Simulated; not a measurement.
**C₈H₁₈S: single points with varied inputs**

How do the results and run time of C₈H₁₈S respond when the settings are drawn wide?

The runs use an electronic-structure code, Gaussian basis; the settings change from run to run.

### 1 The molecule

An earlier PBE0-D4 in a triple-zeta def2 set relaxation fixed the geometry.

27 atoms, charge 0, spin multiplicity 1.

Atoms are counted from 1 here; the program's logs count them from 0.

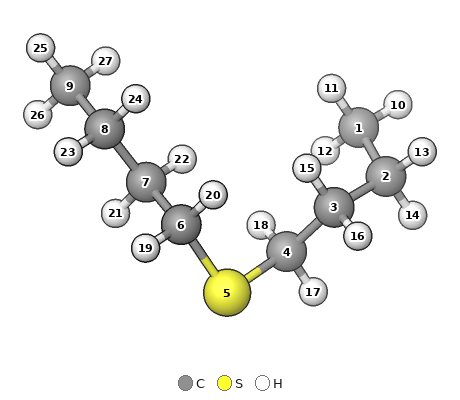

The geometry (carbon grey, sulfur yellow, hydrogen white); atoms are numbered from 1 in the order of the file.

### 2 wB97X-V/def2-SVPD

Options: a point charge of -1.00 e beside it, relativity set to none.

File in.yaml:

```yaml
crystal:
  periodic: [false, false, false]
  atoms:
    - {symbol: C, position_ang: [-0.717862, -2.629665, -1.549591]}
    - {symbol: C, position_ang: [-1.873062, -1.714358, -1.923612]}
    - {symbol: C, position_ang: [-1.777947, -0.316123, -1.322496]}
    - {symbol: C, position_ang: [-0.619575, 0.497662, -1.870416]}
    - {symbol: S, position_ang: [-0.523002, 2.191501, -1.252855]}
    - {symbol: C, position_ang: [-0.243697, 1.935847, 0.512297]}
    - {symbol: C, position_ang: [1.028297, 1.189204, 0.865375]}
    - {symbol: C, position_ang: [1.250032, 1.097627, 2.367710]}
    - {symbol: C, position_ang: [2.511899, 0.333743, 2.729153]}
    - {symbol: H, position_ang: [-0.864170, -3.634849, -1.951180]}
    - {symbol: H, position_ang: [-0.625541, -2.717715, -0.462888]}
    - {symbol: H, position_ang: [0.236739, -2.262585, -1.933448]}
    - {symbol: H, position_ang: [-2.811941, -2.170483, -1.593568]}
    - {symbol: H, position_ang: [-1.942910, -1.635035, -3.014823]}
    - {symbol: H, position_ang: [-1.684312, -0.404962, -0.234231]}
    - {symbol: H, position_ang: [-2.705504, 0.233319, -1.508106]}
    - {symbol: H, position_ang: [-0.723496, 0.617690, -2.953178]}
    - {symbol: H, position_ang: [0.337698, 0.000123, -1.702006]}
    - {symbol: H, position_ang: [-0.211994, 2.950439, 0.920562]}
    - {symbol: H, position_ang: [-1.116217, 1.448851, 0.957102]}
    - {symbol: H, position_ang: [1.880288, 1.686460, 0.389858]}
    - {symbol: H, position_ang: [0.991770, 0.176056, 0.449650]}
    - {symbol: H, position_ang: [1.297354, 2.108863, 2.787842]}
    - {symbol: H, position_ang: [0.382003, 0.616731, 2.833436]}
    - {symbol: H, position_ang: [2.654351, 0.281690, 3.810861]}
    - {symbol: H, position_ang: [3.396945, 0.810935, 2.299492]}
    - {symbol: H, position_ang: [2.473853, -0.690990, 2.349039]}
basis:
  gaussian: {orbitals: def2-SVPD, point_charges: [{charge: -1.00, position_ang: [7.380, -0.076, -0.641]}]}
hamiltonian: {xc: {name: wB97X-V}, pseudopotentials: {relativity: none}}
output: {forces: true}
```

Run with:

```sh
dft run in.yaml --threads 5 --pin off --events-out ev --progress --plain --max-ram 66560MiB --backend cuda --devices 0, --max-vram 37GiB
```

Standard output, shortened:

```text
Functional definition: wB97X-V
  name "wB97X-V"
  cite "Mardirossian & Head-Gordon, Phys. Chem. Chem. Phys. 16, 9904 (2014) doi:10.1039/C3CP54374A"
  cite "Becke, J. Chem. Phys. 107, 8554 (1997) doi:10.1063/1.475007"
  cite "Vydrov & Van Voorhis, J. Chem. Phys. 133, 244103 (2010) doi:10.1063/1.3521275"
[...]
      + integral(e_c_pw_opposite_spin*poly(b97_u_opposite, cos0, cos1)) + vv10(b, c)
2779 factors; their error is unknown
1097 factors; integrals over basis functions are off by at most 6.4e-6 eV
[...]
mean field -19413.22644754 eV, -713.4229131894 hartree, gradient 9.3e-6 eV, S^2 0.000000; 0 other end points of the search recorded, 0 dependent functions left out
[...]
reference -19413.22644394 eV, -713.4229130572 hartree; 41, 41 occupied and 290, 290 virtual orbitals, 2779 factors
Total energy: -19413.22644394 eV, -713.4229130572 hartree
Atom 0 at    -0.717862    -2.629665    -1.549591 Å, force     0.016822    -0.004356    -0.003404 eV/Å
Atom 1 at    -1.873062    -1.714358    -1.923612 Å, force     0.005355    -0.002457     0.018295 eV/Å
Atom 2 at    -1.777947    -0.316123    -1.322496 Å, force     0.004307    -0.012343    -0.002912 eV/Å
Atom 3 at    -0.619575     0.497662    -1.870416 Å, force     0.040750     0.087890     0.012145 eV/Å
Atom 4 at    -0.523002     2.191501    -1.252855 Å, force    -0.082624     0.263256    -0.168567 eV/Å
[...]
Atom 11 at     0.236739    -2.262585    -1.933448 Å, force     0.242089     0.087867    -0.095123 eV/Å
Atom 12 at    -2.811941    -2.170483    -1.593568 Å, force    -0.255303    -0.117079     0.082742 eV/Å
Atom 13 at    -1.942910    -1.635035    -3.014823 Å, force    -0.017694     0.022687    -0.283382 eV/Å
Atom 14 at    -1.684312    -0.404962    -0.234231 Å, force     0.028413    -0.022849     0.279224 eV/Å
Atom 15 at    -2.705504     0.233319    -1.508106 Å, force    -0.255272     0.149842    -0.045731 eV/Å
Atom 16 at    -0.723496     0.617690    -2.953178 Å, force    -0.017751    -0.013343    -0.275034 eV/Å
Atom 17 at     0.337698     0.000123    -1.702006 Å, force     0.254081    -0.125841     0.041444 eV/Å
Atom 18 at    -0.211994     2.950439     0.920562 Å, force     0.018938     0.249515     0.130769 eV/Å
Atom 19 at    -1.116217     1.448851     0.957102 Å, force    -0.246829    -0.131135     0.133714 eV/Å
Atom 20 at     1.880288     1.686460     0.389858 Å, force     0.222204     0.083976    -0.115101 eV/Å
Atom 21 at     0.991770     0.176056     0.449650 Å, force     0.012208    -0.252525    -0.103563 eV/Å
Atom 22 at     1.297354     2.108863     2.787842 Å, force     0.013162     0.278415     0.101990 eV/Å
Atom 23 at     0.382003     0.616731     2.833436 Å, force    -0.270777    -0.128574     0.125821 eV/Å
Atom 24 at     2.654351     0.281690     3.810861 Å, force     0.017879    -0.005013     0.294975 eV/Å
Atom 25 at     3.396945     0.810935     2.299492 Å, force     0.215438     0.066426    -0.124112 eV/Å
Atom 26 at     2.473853    -0.690990     2.349039 Å, force     0.010899    -0.246153    -0.114453 eV/Å
Dipole moment:     0.277906    -0.366745     0.185683 e Å
```

It took 21 s on 1 × H100 (card shared with other runs) with 5 threads of AMD EPYC 7R13, shared host; peak host memory 1.1 GiB.

Largest force 0.325 eV/Å, dipole 2.38 D.

### 3 SVWN5/cc-pVTZ

in.yaml, as its differences from that of step 2:

```diff
@@ -31,4 +31,4 @@
 basis:
-  gaussian: {orbitals: def2-SVPD, point_charges: [{charge: -1.00, position_ang: [7.380, -0.076, -0.641]}]}
-hamiltonian: {xc: {name: wB97X-V}, pseudopotentials: {relativity: none}}
+  gaussian: {orbitals: cc-pVTZ}
+hamiltonian: {xc: {name: SVWN5}}
 output: {forces: true}
```

Launched as before.

Standard output, shortened:

```text
Functional definition: SVWN5
  name "SVWN5"
  cite "Dirac, Proc. Camb. Phil. Soc. 26, 376 (1930) doi:10.1017/S0305004100016108"
  cite "Slater, Phys. Rev. 81, 385 (1951) doi:10.1103/PhysRev.81.385"
  cite "Vosko, Wilk & Nusair, Can. J. Phys. 58, 1200 (1980) doi:10.1139/p80-159"
[...]
2660 factors; their error is unknown
[...]
mean field -19310.80158977 eV, -709.6588690927 hartree, gradient 4.5e-5 eV, S^2 0.000000; 0 other end points of the search recorded, 0 dependent functions left out
[...]
reference -19310.80164640 eV, -709.6588711739 hartree; 41, 41 occupied and 485, 485 virtual orbitals, 2660 factors
Total energy: -19310.80164640 eV, -709.6588711739 hartree
Atom 0 at    -0.717862    -2.629665    -1.549591 Å, force    -0.412716     0.344222    -0.135206 eV/Å
Atom 1 at    -1.873062    -1.714358    -1.923612 Å, force     0.445478     0.152049     0.355247 eV/Å
[...]
Atom 17 at     0.337698     0.000123    -1.702006 Å, force     0.320549    -0.191961     0.082248 eV/Å
Atom 18 at    -0.211994     2.950439     0.920562 Å, force     0.008653     0.280741     0.109435 eV/Å
Atom 19 at    -1.116217     1.448851     0.957102 Å, force    -0.271191    -0.179171     0.135319 eV/Å
Atom 20 at     1.880288     1.686460     0.389858 Å, force     0.241667     0.141620    -0.139426 eV/Å
Atom 21 at     0.991770     0.176056     0.449650 Å, force    -0.021192    -0.324437    -0.148412 eV/Å
Atom 22 at     1.297354     2.108863     2.787842 Å, force    -0.001486     0.272700     0.094182 eV/Å
Atom 23 at     0.382003     0.616731     2.833436 Å, force    -0.239991    -0.115912     0.108769 eV/Å
Atom 24 at     2.654351     0.281690     3.810861 Å, force     0.040324    -0.016569     0.263382 eV/Å
Atom 25 at     3.396945     0.810935     2.299492 Å, force     0.217422     0.123955    -0.119879 eV/Å
Atom 26 at     2.473853    -0.690990     2.349039 Å, force    -0.015881    -0.255041    -0.107262 eV/Å
Dipole moment:     0.019350    -0.326727     0.188571 e Å
```

Wall time 16 s (1 × H100 (card shared with other runs) with 5 threads of AMD EPYC 7R13, shared host); peak host memory 1.1 GiB.

Largest force 0.630 eV/Å, dipole 1.81 D.

### 4 PBE-QIDH/6-31G*

Options: multiplicity 3, high accuracy.

in.yaml, as its differences from that of step 3:

```diff
@@ -31,4 +31,6 @@
 basis:
-  gaussian: {orbitals: cc-pVTZ}
-hamiltonian: {xc: {name: SVWN5}}
+  gaussian: {orbitals: "6-31G*"}
+magnetization: {spin_polarized: true, initial_magnetization: 2}
+hamiltonian: {xc: {name: PBE-QIDH}}
+accuracy: high
 output: {forces: true}
```

Run with:

```sh
dft run in.yaml --threads 5 --pin off --events-out ev --progress --plain --max-ram 66560MiB --backend cpu
```

Standard output, shortened:

```text
Functional definition: PBE-QIDH
  name "PBE-QIDH"
  cite "Brémond, Sancho-García, Pérez-Jiménez & Adamo, J. Chem. Phys. 141, 031101 (2014) doi:10.1063/1.4890314"
  cite "Perdew, Burke & Ernzerhof, Phys. Rev. Lett. 77, 3865 (1996) doi:10.1103/PhysRevLett.77.3865"
[...]
4427 factors; integrals over basis functions are off by at most 3.2e-8 eV
[...]
mean field -19386.00751347 eV, -712.4226358123 hartree, gradient 5.4e-8 eV, S^2 2.010067; 2 other end points of the search recorded, 0 dependent functions left out
13 core orbitals not correlated: weight in the atoms' cores, before any rotation towards them, 1.000 or more for the frozen orbitals, at most 0.000 for the correlated occupied ones
reference -19386.00751462 eV, -712.4226358546 hartree; 29, 27 occupied and 133, 135 virtual orbitals, 4427 factors
second order -36.09886914 eV of doubles, -0.00000000 eV of singles
[...]
Atom 17 at     0.337698     0.000123    -1.702006 Å, force     0.150795    -0.263474     0.118952 eV/Å
Atom 18 at    -0.211994     2.950439     0.920562 Å, force    -0.027305    -0.153112    -0.324314 eV/Å
Atom 19 at    -1.116217     1.448851     0.957102 Å, force    -0.089262    -0.216083     0.146568 eV/Å
Atom 20 at     1.880288     1.686460     0.389858 Å, force     0.033462     0.021650     0.059509 eV/Å
Atom 21 at     0.991770     0.176056     0.449650 Å, force    -0.009266     0.051356     0.052971 eV/Å
Atom 22 at     1.297354     2.108863     2.787842 Å, force     0.002436    -0.078957    -0.042339 eV/Å
Atom 23 at     0.382003     0.616731     2.833436 Å, force     0.073805     0.034852    -0.086041 eV/Å
Atom 24 at     2.654351     0.281690     3.810861 Å, force    -0.013298     0.007448    -0.066117 eV/Å
Atom 25 at     3.396945     0.810935     2.299492 Å, force    -0.067209    -0.026413     0.035273 eV/Å
Atom 26 at     2.473853    -0.690990     2.349039 Å, force    -0.010655     0.078041     0.029333 eV/Å
Dipole moment:     0.033474    -0.377485     0.240084 e Å
```

Wall time 75 s (5 threads of AMD EPYC 7R13, shared host); peak memory 2 GiB.

Largest force 5.578 eV/Å, dipole 2.15 D, ⟨S²⟩ 2.010.

### 5 rPW86-PBE/x2c-TZVPPall

This run has a grid of angular degree 47, high accuracy, the search for lower states set to full.

in.yaml, as its differences from that of step 4:

```diff
@@ -31,6 +31,6 @@
 basis:
-  gaussian: {orbitals: "6-31G*"}
-magnetization: {spin_polarized: true, initial_magnetization: 2}
-hamiltonian: {xc: {name: PBE-QIDH}}
+  gaussian: {orbitals: x2c-TZVPPall, final_grid: {core_spheres: 20, valence_spheres: 16, degree: 47}}
+hamiltonian: {xc: {name: rPW86-PBE}}
 accuracy: high
+scf: {lower_state_search: full}
 output: {forces: true}
```

Run with:

```sh
dft run in.yaml --threads 5 --pin off --events-out ev --progress --plain --max-ram 66560MiB --backend cuda --devices 0, --max-vram 37GiB
```

Standard output, shortened:

```text
Functional definition: rPW86-PBE
  name "rPW86-PBE"
  cite "Murray, Lee & Langreth, J. Chem. Theory Comput. 5, 2754 (2009) doi:10.1021/ct900365q"
  cite "Perdew, Burke & Ernzerhof, Phys. Rev. Lett. 77, 3865 (1996) doi:10.1103/PhysRevLett.77.3865"
  parent pbe
[...]
9987 factors; integrals over basis functions are off by at most 1.8e-7 eV
[...]
mean field -19492.65807979 eV, -716.3419718342 hartree, gradient 3.0e-8 eV, S^2 0.000000; 0 other end points of the search recorded, 0 dependent functions left out
[...]
reference -19492.65809989 eV, -716.3419725729 hartree; 41, 41 occupied and 501, 501 virtual orbitals, 9987 factors
Total energy: -19492.65809989 eV, -716.3419725729 hartree
Relativity: scalar
Atom 0 at    -0.717862    -2.629665    -1.549591 Å, force     0.161487    -0.191102     0.033481 eV/Å
[...]
Atom 17 at     0.337698     0.000123    -1.702006 Å, force     0.101738    -0.070314    -0.002281 eV/Å
Atom 18 at    -0.211994     2.950439     0.920562 Å, force    -0.009406     0.101812     0.047058 eV/Å
Atom 19 at    -1.116217     1.448851     0.957102 Å, force    -0.091190    -0.046736     0.074792 eV/Å
Atom 20 at     1.880288     1.686460     0.389858 Å, force     0.096561     0.043951    -0.053509 eV/Å
Atom 21 at     0.991770     0.176056     0.449650 Å, force     0.014678    -0.105108    -0.045988 eV/Å
Atom 22 at     1.297354     2.108863     2.787842 Å, force    -0.003967     0.104032     0.055645 eV/Å
Atom 23 at     0.382003     0.616731     2.833436 Å, force    -0.090777    -0.039361     0.061454 eV/Å
Atom 24 at     2.654351     0.281690     3.810861 Å, force     0.033899    -0.017651     0.108131 eV/Å
Atom 25 at     3.396945     0.810935     2.299492 Å, force     0.102155     0.036015    -0.033984 eV/Å
Atom 26 at     2.473853    -0.690990     2.349039 Å, force     0.013245    -0.108637    -0.028875 eV/Å
Dipole moment:     0.014873    -0.297657     0.172173 e Å
```

It took 40 s on 1 × H100 (card shared with other runs) with 5 threads of AMD EPYC 7R13, shared host; peak host memory 2.6 GiB.

Largest force 0.763 eV/Å, dipole 1.65 D.

### 6 B3LYP/def2-TZVP

in.yaml, as its differences from that of step 5:

```diff
@@ -31,6 +31,3 @@
 basis:
-  gaussian: {orbitals: x2c-TZVPPall, final_grid: {core_spheres: 20, valence_spheres: 16, degree: 47}}
-hamiltonian: {xc: {name: rPW86-PBE}}
-accuracy: high
-scf: {lower_state_search: full}
-output: {forces: true}
+  gaussian: {orbitals: def2-TZVP}
+hamiltonian: {xc: {name: B3LYP}}
```

Launched as before.

Standard output, shortened:

```text
Functional definition: B3LYP
  name "B3LYP"
  cite "Stephens, Devlin, Chabalowski & Frisch, J. Phys. Chem. 98, 11623 (1994) doi:10.1021/j100096a001"
  cite "Becke, Phys. Rev. A 38, 3098 (1988) doi:10.1103/PhysRevA.38.3098"
  cite "Lee, Yang & Parr, Phys. Rev. B 37, 785 (1988) doi:10.1103/PhysRevB.37.785"
  cite "Vosko, Wilk & Nusair, Can. J. Phys. 58, 1200 (1980) doi:10.1139/p80-159"
[...]
2503 factors; their error is unknown
[...]
mean field -19430.16623039 eV, -714.0454387271 hartree, gradient 4.1e-5 eV, S^2 0.000000; 0 other end points of the search recorded, 0 dependent functions left out
reference -19430.16664089 eV, -714.0454538128 hartree; 41, 41 occupied and 352, 352 virtual orbitals, 2503 factors
Total energy: -19430.16664089 eV, -714.0454538128 hartree
```

It took 22 s on 1 × H100 (card shared with other runs) with 5 threads of AMD EPYC 7R13, shared host; peak host memory 0.9 GiB.

### 7 B97M-V/pcseg-2

Options: high accuracy.

in.yaml, as its differences from that of step 6:

```diff
@@ -31,3 +31,5 @@
 basis:
-  gaussian: {orbitals: def2-TZVP}
-hamiltonian: {xc: {name: B3LYP}}
+  gaussian: {orbitals: pcseg-2}
+hamiltonian: {xc: {name: B97M-V}}
+accuracy: high
+output: {forces: true}
```

Launched as before.

Standard output:

```text
Functional definition: B97M-V
  name "B97M-V"
  cite "Mardirossian & Head-Gordon, J. Chem. Phys. 142, 074111 (2015) doi:10.1063/1.4907719"
  cite "Becke, J. Chem. Phys. 107, 8554 (1997) doi:10.1063/1.475007"
  cite "Vydrov & Van Voorhis, J. Chem. Phys. 133, 244103 (2010) doi:10.1063/1.3521275"
  # Of w^i u^j: cxij and so on, Table III.
  parameter cx00 = 1.000
  parameter cx01 = 1.308
  parameter cx02 = 1.901
  parameter cx10 = 0.416
  parameter cx11 = 3.070
  parameter css00 = 1.000
  parameter css02 = -1.855
  parameter css10 = -5.668
  parameter css32 = -20.497
  parameter css42 = -20.364
  parameter cos00 = 1.000
  parameter cos01 = 1.573
  parameter cos03 = -6.298
  parameter cos10 = 2.535
  parameter cos32 = -6.427
  parameter b = 6.0
  parameter c = 0.01
  gx(w, u) = cx00 + cx01*u + cx02*u^2 + (cx10 + cx11*u)*w
  gss(w, u) = css00 + css02*u^2 + css10*w + (css32*w^3 + css42*w^4)*u^2
  gos(w, u) = cos00 + cos01*u + cos03*u^3 + cos10*w + cos32*w^3*u^2
  exchange = spin_sum(e_x_unif_s*gx(b97_w, b97_u_x))
  correlation = spin_sum(e_c_pw_mod_same_spin*gss(b97_w, b97_u_same))
      + integral(e_c_pw_mod_opposite_spin*gos(b97_w_opposite, b97_u_opposite)) + vv10(b, c)
10032 factors; integrals over basis functions are off by at most 1.1e-7 eV
mean field evaluation 1: about -19398.6465 eV, gradient 1.1e2 eV
mean field evaluation 2: about -19353.3721 eV, gradient 1.7e2 eV
mean field evaluation 4: about -19426.4693 eV, gradient 9.5e0 eV
mean field evaluation 8: about -19426.6686 eV, gradient 9.4e-1 eV
mean field evaluation 16: about -19426.6705 eV, gradient 2.1e-4 eV
mean field -19426.67050619 eV, -713.9169732322 hartree, gradient 3.7e-8 eV, S^2 0.000000; 0 other end points of the search recorded, 0 dependent functions left out
the calculation of the forces begins
reference -19426.67051711 eV, -713.9169736336 hartree; 41, 41 occupied and 485, 485 virtual orbitals, 10032 factors
Total energy: -19426.67051711 eV, -713.9169736336 hartree
Atom 0 at    -0.717862    -2.629665    -1.549591 Å, force     0.087460    -0.073997     0.014088 eV/Å
Atom 1 at    -1.873062    -1.714358    -1.923612 Å, force    -0.111035    -0.050946    -0.066810 eV/Å
Atom 2 at    -1.777947    -0.316123    -1.322496 Å, force    -0.090895     0.051908     0.076093 eV/Å
Atom 3 at    -0.619575     0.497662    -1.870416 Å, force     0.098934    -0.127210    -0.143515 eV/Å
Atom 4 at    -0.523002     2.191501    -1.252855 Å, force    -0.006295     0.052804    -0.030190 eV/Å
Atom 5 at    -0.243697     1.935847     0.512297 Å, force    -0.075775     0.059112     0.180637 eV/Å
Atom 6 at     1.028297     1.189204     0.865375 Å, force     0.083000    -0.040451    -0.072624 eV/Å
Atom 7 at     1.250032     1.097627     2.367710 Å, force    -0.080800     0.045755     0.086677 eV/Å
Atom 8 at     2.511899     0.333743     2.729153 Å, force     0.092189    -0.052851     0.034688 eV/Å
Atom 9 at    -0.864170    -3.634849    -1.951180 Å, force     0.043284     0.211900     0.092686 eV/Å
Atom 10 at    -0.625541    -2.717715    -0.462888 Å, force    -0.013201     0.020346    -0.211476 eV/Å
Atom 11 at     0.236739    -2.262585    -1.933448 Å, force    -0.190828    -0.080853     0.084064 eV/Å
Atom 12 at    -2.811941    -2.170483    -1.593568 Å, force     0.181816     0.090091    -0.075332 eV/Å
Atom 13 at    -1.942910    -1.635035    -3.014823 Å, force     0.009240    -0.008704     0.199752 eV/Å
Atom 14 at    -1.684312    -0.404962    -0.234231 Å, force    -0.014693     0.011831    -0.179583 eV/Å
Atom 15 at    -2.705504     0.233319    -1.508106 Å, force     0.177487    -0.103803     0.049322 eV/Å
Atom 16 at    -0.723496     0.617690    -2.953178 Å, force     0.023993    -0.042173     0.210885 eV/Å
Atom 17 at     0.337698     0.000123    -1.702006 Å, force    -0.181389     0.074522    -0.039379 eV/Å
Atom 18 at    -0.211994     2.950439     0.920562 Å, force    -0.008532    -0.209362    -0.065288 eV/Å
Atom 19 at    -1.116217     1.448851     0.957102 Å, force     0.165851     0.083827    -0.055351 eV/Å
Atom 20 at     1.880288     1.686460     0.389858 Å, force    -0.147323    -0.101549     0.085066 eV/Å
Atom 21 at     0.991770     0.176056     0.449650 Å, force     0.012058     0.167464     0.068526 eV/Å
Atom 22 at     1.297354     2.108863     2.787842 Å, force    -0.021714    -0.184993    -0.080653 eV/Å
Atom 23 at     0.382003     0.616731     2.833436 Å, force     0.152777     0.098475    -0.087017 eV/Å
Atom 24 at     2.654351     0.281690     3.810861 Å, force    -0.019456     0.003844    -0.236236 eV/Å
Atom 25 at     3.396945     0.810935     2.299492 Å, force    -0.178511    -0.102746     0.086300 eV/Å
Atom 26 at     2.473853    -0.690990     2.349039 Å, force     0.012361     0.207759     0.074668 eV/Å
Dipole moment:     0.019174    -0.321127     0.185408 e Å
```

It took 36 s on 1 × H100 (card shared with other runs) with 5 threads of AMD EPYC 7R13, shared host; peak host memory 3 GiB.

Largest force 0.237 eV/Å, dipole 1.78 D.

### 8 r2SCANh/aug-pcseg-2

Set apart from the defaults: multiplicity 3, D3(BJ) with three-body dispersion.

in.yaml, as its differences from that of step 7:

```diff
@@ -31,5 +31,4 @@
 basis:
-  gaussian: {orbitals: pcseg-2}
-hamiltonian: {xc: {name: B97M-V}}
-accuracy: high
-output: {forces: true}
+  gaussian: {orbitals: aug-pcseg-2}
+magnetization: {spin_polarized: true, initial_magnetization: 2}
+hamiltonian: {xc: {name: r2SCANh}, dispersion: d3bjatm}
```

Launched as before.

Standard output, shortened:

```text
Functional definition: r2SCANh
  name "r2SCANh"
  cite "Bursch, Neugebauer, Ehlert & Grimme, J. Chem. Phys. 156, 134105 (2022) doi:10.1063/5.0086040"
  cite "Furness, Kaplan, Ning, Perdew & Sun, J. Phys. Chem. Lett. 11, 8208 (2020) doi:10.1021/acs.jpclett.0c02405"
  cite "Furness, Kaplan, Ning, Perdew & Sun, J. Phys. Chem. Lett. 11, 9248 (2020) doi:10.1021/acs.jpclett.0c03077"
  parent r2scan
[...]
3060 factors; their error is unknown
[...]
mean field -19418.06110794 eV, -713.6005836821 hartree, gradient 9.9e-6 eV, S^2 2.007981; 10 other end points of the search recorded, 1 dependent functions left out
reference -19418.06119731 eV, -713.6005869664 hartree; 42, 40 occupied and 789, 791 virtual orbitals, 3060 factors
Total energy: -19418.28057487 eV, -713.6086489433 hartree
```

It took 52 s on 1 × H100 (card shared with other runs) with 5 threads of AMD EPYC 7R13, shared host; peak host memory 1.9 GiB.

⟨S²⟩ 2.008.

(Continued in part 2 of 2.)
